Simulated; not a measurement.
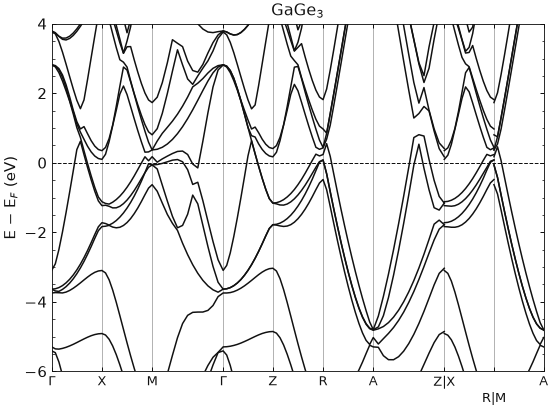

Band structure. Energies are counted from the Fermi level.

System: GaGe₃, space group P4/mmm, 4 atoms in the cell; a = 4.236 Å, c = 4.278 Å (tetragonal axes).

Computed with an electronic-structure code: PBEsol, built-in PAW, no spin polarisation, no spin-orbit coupling, 5×5×5 k mesh, 420 eV cutoff, Fermi-Dirac smearing of 0.05 eV.

Does this material conduct, going by its bands?

Answer. A metal: bands cross the Fermi level along this path.

Which levels at Z lie nearest to the Fermi level?

Answer. At Z the nearest levels lie 1.16 eV below and 0.17 eV above the Fermi level.

The PAW data sets were made with another functional. The k mesh is thin for a metal, so its Fermi level is uncertain. The cell is under a strain of −1 % (biaxial). The cell comes from a database of computed structures, and whether it is the stable form of this composition wasn't checked. Bands are joined in order of energy, so crossings between the computed points show as kinks or gaps.

Timing: the PBEsol band structure behind this (4 atoms in its input) needed 1.8 s of wall time on 2 threads of AMD EPYC 9R45 (Zen 5), with a peak memory of 0.51 GiB. The host was shared, so the time is rough. The program was a development build.
